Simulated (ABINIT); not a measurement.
# Beyond one shot: AlP (F-43m), part 3 of 3

Aim: iterate the self-energy on AlP (F-43m) and follow the gap from cycle to cycle.

ABINIT 10.8.3; PBE and many-body steps on it, plane waves. Known limits of the many-body steps: not at the basis limit; coarse k mesh.

So far. Step 11 (evGW, cycle 1): Against G0W0 in ABINIT (4×4×4 mesh, 110 bands, screening to 130.6 eV, Godby-Needs plasmon pole), the gap moves by +0.281 eV. Step 14 (evGW, cycle 2): Against the cycle before, the gap moves by +0.017 eV.

The database entry behind the starting cell differs from later determinations by our own check (0.1 to 0.3 % short, probably kX units), so it need not match the best structure at ambient conditions.

## (15) Screening, 4×4×4 mesh, 110 bands, screening to 130.6 eV

This step: RPA screening on PBE, plane waves, norm-conserving pseudopotentials.

run.abi reads:

```
acell 3*1.0 Angstrom
rprim 
  -0.000000000000 2.725500000000 2.725500000000
  2.725500000000 -0.000000000000 2.725500000000
  2.725500000000 2.725500000000 -0.000000000000
ntypat 2
znucl 13 15
natom 2
typat 1 2
xred 
  0.000000000000 0.000000000000 0.000000000000
  0.250000000000 0.250000000000 0.250000000000
pp_dirpath "pseudos"
pseudos "Al.upf, P.upf"
ecut 18
ngkpt 4 4 4
nshiftk 1
shiftk 0 0 0
kptopt 1
chksymbreak 0
istwfk *1
occopt 1
irdwfk 1
optdriver 3
nband 110
ecuteps 4.8
inclvkb 2
awtr 1
symchi 1
gwcalctyp 10
mbpt_sciss 1.265 eV
nqptdm 1
qptdm 
  0 0 0
indata_prefix "in"
outdata_prefix "out"
tmpdata_prefix "tmp"
```

On the command line:

```sh
OMP_NUM_THREADS=1 mpirun -n 4 abinit run.abi > log
```

Log:

```text
.Version 10.8.3 of ABINIT. v10.8.2 released Aug 2026.

 Symmetries : space group F-4 3 m (#216); Bravais cF (face-center cubic)
[... echo of the input left out ...]
== DATASET  1 ==================================================================
-   mpi_nproc: 4, omp_nthreads: 1 (-1 if OMP is not activated)

--- !DatasetInfo
iteration_state: {dtset: 1, }
dimensions: {natom: 2, nkpt: 8, mband: 110, nsppol: 1, nspinor: 1, nspden: 1, mpw: 1008, }
cutoff_energies: {ecut:  18.0, pawecutdg:  -1.0, }
[...]
[... chi0 elements left out ...]
 For q-point:  0.000010 0.000020 0.000030
  dielectric constant =   8.6659
  dielectric constant without local fields =   9.7075

  Average fulfillment of the sum rule on Im[epsilon] for q-point    1 :     93.80  [%]
[... wings left out ...]
== END DATASET(S) ==============================================================
================================================================================

 -outvars: echo values of variables after computation  --------
           etotal      0.0000000000E+00
            nband         110
             nkpt           8
          spgroup         216
 [... the other variables as echoed above ...]

 Calculation completed.
```

The job ended after 2.2 s (4 MPI ranks of Arm Neoverse V2, shared host; peak memory 0.13 GiB; 8.4 s of CPU time).

This step gave:

```
ε∞ with local fields, on this mesh, along the program's q direction : 8.666
the same without local fields                                       : 9.707
plasma frequency                                                    : 16.51 eV
plane waves in the screening matrix                                 : 137
```

This screening uses the functional's bands under a rigid shift, the mean opening of the cycle before.

## (16) Screening, 4×4×4 mesh, 110 bands, screening to 130.6 eV

This step: RPA screening on PBE from quasiparticle energies, plane waves, norm-conserving pseudopotentials.

run.abi: that of step 15 with these lines changed.

```diff
@@ -29,7 +29,13 @@
 symchi 1
+irdqps 1
 gwcalctyp 10
-mbpt_sciss 1.265 eV
-nqptdm 1
+nqptdm 7
 qptdm 
-  0 0 0
+  0.2500000000 0.0000000000 0.0000000000
+  0.5000000000 0.0000000000 0.0000000000
+  0.2500000000 0.2500000000 0.0000000000
+  0.5000000000 0.2500000000 0.0000000000
+  -0.2500000000 0.2500000000 0.0000000000
+  0.5000000000 0.5000000000 0.0000000000
+  -0.2500000000 0.5000000000 0.2500000000
 indata_prefix "in"
```

mrgscr.stdin reads:

```
2
merged
q0_SCR
out_SCR
1
```

On the command line:

```sh
OMP_NUM_THREADS=1 mpirun -n 4 abinit run.abi > log; mrgscr < mrgscr.stdin
```

Log:

```text
.Version 10.8.3 of ABINIT. v10.8.2 released Aug 2026.

 Symmetries : space group F-4 3 m (#216); Bravais cF (face-center cubic)
[... echo of the input left out ...]
== DATASET  1 ==================================================================
-   mpi_nproc: 4, omp_nthreads: 1 (-1 if OMP is not activated)

--- !DatasetInfo
iteration_state: {dtset: 1, }
dimensions: {natom: 2, nkpt: 8, mband: 110, nsppol: 1, nspinor: 1, nspden: 1, mpw: 1008, }
cutoff_energies: {ecut:  18.0, pawecutdg:  -1.0, }
[...]
q-point number  1        q = ( 0.250000, 0.000000, 0.000000) [r.l.u.]
--------------------------------------------------------------------------------
[... chi0 elements left out ...]
  Average fulfillment of the sum rule on Im[epsilon] for q-point    2 :    103.21  [%]

--------------------------------------------------------------------------------
  q-point number  2        q = ( 0.500000, 0.000000, 0.000000) [r.l.u.]
--------------------------------------------------------------------------------
[... chi0 elements left out ...]
  Average fulfillment of the sum rule on Im[epsilon] for q-point    3 :     97.77  [%]

 [... 5 further q-points ...]
```

The job ended after 5.6 s (4 MPI ranks; peak memory 0.47 GiB; 22 s of CPU time).

This step gave:

```yaml
plasma_frequency: 16.51 eV
plane_waves_in_the_screening_matrix: 137
```

This screening reads the quasiparticle levels of the cycle before.

## (17) evGW, cycle 3

This step: evGW on PBE, plane waves, norm-conserving pseudopotentials.

run.abi: that of step 16 with these lines changed.

```diff
@@ -23,12 +23,10 @@
 irdwfk 1
-optdriver 3
+optdriver 4
 nband 110
-ecuteps 4.8
-inclvkb 2
-awtr 1
-symchi 1
-irdqps 1
 gwcalctyp 10
-nqptdm 7
-qptdm 
+ecutsigx 18
+symsigma 1
+nkptgw 8
+kptgw 
+  0.0000000000 0.0000000000 0.0000000000
   0.2500000000 0.0000000000 0.0000000000
@@ -40,2 +38,15 @@
   -0.2500000000 0.5000000000 0.2500000000
+bdgw 
+  1 8
+  1 8
+  1 8
+  1 8
+  1 8
+  1 8
+  1 8
+  1 8
+ecuteps 4.8
+irdscr 1
+ppmodel 1
+irdqps 1
 indata_prefix "in"
```

On the command line:

```sh
OMP_NUM_THREADS=1 mpirun -n 4 abinit run.abi > log
```

Log:

```text
.Version 10.8.3 of ABINIT. v10.8.2 released Aug 2026.

 Symmetries : space group F-4 3 m (#216); Bravais cF (face-center cubic)
[... echo of the input left out ...]
== DATASET  1 ==================================================================
-   mpi_nproc: 4, omp_nthreads: 1 (-1 if OMP is not activated)

--- !DatasetInfo
iteration_state: {dtset: 1, }
dimensions: {natom: 2, nkpt: 8, mband: 110, nsppol: 1, nspinor: 1, nspden: 1, mpw: 1008, }
cutoff_energies: {ecut:  18.0, pawecutdg:  -1.0, }
[...]
.  kptgw no:  3; Maximum DeltaE = (  -0.149   0.009) for band index:  1
[...]
.  kptgw no:  7; Maximum DeltaE = (  -0.187   0.000) for band index:  1
.  kptgw no:  8; Maximum DeltaE = (  -0.137   0.010) for band index:  1

== END DATASET(S) ==============================================================
================================================================================

 -outvars: echo values of variables after computation  --------
           etotal      0.0000000000E+00
            nband         110
             nkpt           8
          spgroup         216
 [... the other variables as echoed above ...]

 Calculation completed.
```

It took 31 s on 4 MPI ranks; peak memory 0.55 GiB; 2 min of CPU time.

This step gave:

| Property | Result |
| --- | --- |
| quasiparticle gap on the mesh | 2.606 eV |
| gap of the density functional on the mesh | 1.564 eV |
| k of the valence top | 0, 0, 0 |
| k of the conduction bottom | 0.5, 0.5, 0 |
| least direct quasiparticle gap on the computed points | 4.561 eV |

Against the cycle before, the gap moves by +0.000 eV.

## (18) Side by side

Times are wall times on 4 MPI ranks of Arm Neoverse V2, shared host, good to a factor of about two. A run's time includes the screening step that it read.

```csv
run,mesh,bands,screening cutoff (eV),DFT gap (eV),gap on the mesh (eV),direct (eV),ε∞ used,time
G0W0,4×4×4,110,130.6,1.564,2.308,4.222,10.70,10 s
"evGW0, cycle 1",4×4×4,110,130.6,1.564,2.531,4.490,10.70,37 s
"evGW0, cycle 2",4×4×4,110,130.6,1.564,2.424,4.353,10.70,37 s
"evGW0, cycle 3",4×4×4,110,130.6,1.564,2.437,4.370,10.70,37 s
"evGW0, cycle 4",4×4×4,110,130.6,1.564,2.435,4.368,10.70,37 s
"evGW, cycle 1",4×4×4,110,130.6,1.564,2.589,4.545,8.93,39 s
"evGW, cycle 2",4×4×4,110,130.6,1.564,2.606,4.560,8.69,38 s
"evGW, cycle 3",4×4×4,110,130.6,1.564,2.606,4.561,8.67,38 s
```

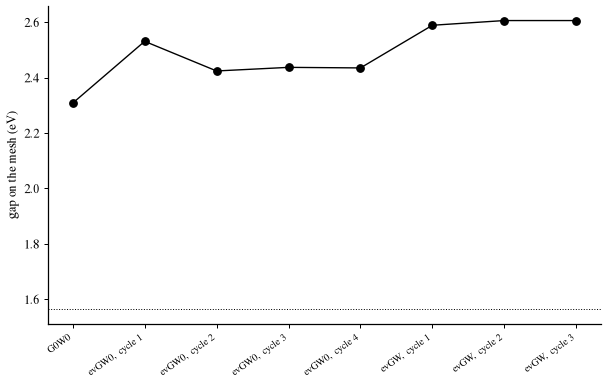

The gap through the cycles; the dotted line is the starting gap.

## (19) Results

| Quantity | Value |
| --- | --- |
| G0W0 | 2.308 eV |
| evGW0, cycle 1 | 2.531 eV |
| evGW0, cycle 2 | 2.424 eV |
| evGW0, cycle 3 | 2.437 eV |
| evGW0, cycle 4 | 2.435 eV |
| evGW, cycle 1 | 2.589 eV |
| evGW, cycle 2 | 2.606 eV |
| evGW, cycle 3 | 2.606 eV |
| known limits | not at the basis limit; coarse k mesh |

In words: Only the bands that the input lists are updated; the others, empty or deep, keep the functional's energies or take a rigid shift. The evGW loop starts from the last levels of evGW0, so its cycles and time come on top of those. evGW0 ends at 2.43 eV, +0.13 eV from G0W0, after 4 cycles that took 2.1 min beside the first screening; the last moved the gap by 0.002 eV. evGW ends at 2.61 eV, +0.30 eV from G0W0, after 3 cycles that took 1.9 min beside the first screening; the last moved the gap by 0.000 eV. The first cycle of evGW0 takes the full correction, without the factor Z, so it overshoots the one-shot value. Bands and cutoff are finite, so the gap is not at the basis limit. The miss can reach some tenths of an eV and take either sign; the mesh is an error of its own. The 4×4×4 mesh is coarse for this cell, which bears on the long-range parts of exchange and screening. In the updated screening the q = 0 part is built from Kohn-Sham bands under a rigid shift, the other q from the quasiparticle levels.

[Paths, hosts, dates, memory and timing lines, banners, echoed tables and standing remarks are left out of the program output.]

[Logs are printed without paths, hosts, clocks, repeated set-up lines and the standing remarks that a program may print on its own settings, such as how far it seeks lower states.]

[Runs of the session that timed out or met a known fault of the program may be left out.]

[Hosts, paths, dates, database ids (printed as entryN), source tags and the programs' standing remarks are cut or masked in the printed files.]

[G0W0 gaps are taken among the corrected bands and points alone; a level outside them can change the order at an edge.]

[Where the unnamed code stands beside ABINIT at settings called matched, ABINIT's density can come from a denser mesh and the files from another edition; pairs whose starting gaps differed by over 0.03 eV were left out, so agreement reads better than it is.]
